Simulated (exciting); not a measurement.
# X-ray absorption near the Lu L₃ edge of LiLuO₂, electron and core hole interacting

LiLuO₂ in the tetragonal space group I4₁/amd, with a = 4.310 Å and c = 9.956 Å. The absorbing Lu atom has six O at 2.17 to 2.23 Å as nearest neighbours. The all-electron program exciting solved the Bethe–Salpeter equation for the Lu L₃ edge on LDA bands, with 42 empty bands on 3 × 3 × 3 k-points and a Lorentzian half width of 2.34 eV. One curve leaves out the interaction between the excited electron and the core hole.

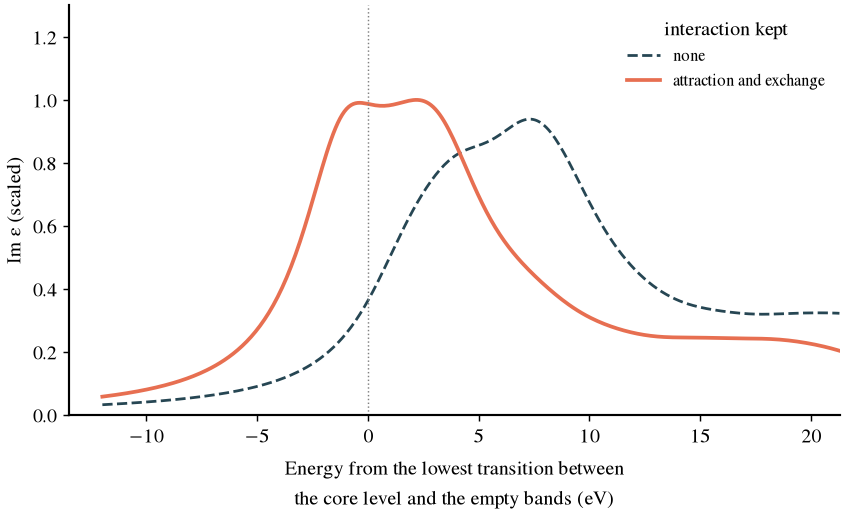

In the range drawn the curve without any interaction is highest at 7.3 eV, the one with the full interaction at −0.4 and 2.2 eV. Of the absorption drawn, the part below 3 eV rises from 23 to 52 %: the attraction between the electron and the hole moves weight down. The first bright line lies 1.2 eV below the plot's zero: there the electron is bound to the core hole, though the broadening merges the line with its neighbours. On 27 k-points such energies aren't converged. Small wiggles at higher energy come partly from the coarse mesh. The computed onset is no measured edge energy, so only energy differences are shown. The structure is taken as given: this run doesn't tell whether it is the form that the compound takes at room conditions.

Wall times in the study that this comes from, which may hold more runs than are used here (exciting, LDA, LAPW, LiLuO2, 8 atoms), on shared hosts:

| run | k-mesh | empty bands | hardware | runs | wall time |
| --- | --- | --- | --- | --- | --- |
| SCF | 3×3×5 | – | 4 MPI ranks of Arm Neoverse N1 | 2 | 1.9 to 2.1 min each |
| core-level BSE | 3×3×3 | 42 | 4 MPI ranks of Arm Neoverse N1 | 1 | 45 min |
| independent-particle core spectrum, from stored matrix elements | 3×3×3 | 42 | 4 threads of Arm Neoverse N1 | 1 | 3 s |

Each time is that of one step. Some steps read the files of earlier runs, which need not all be listed here.
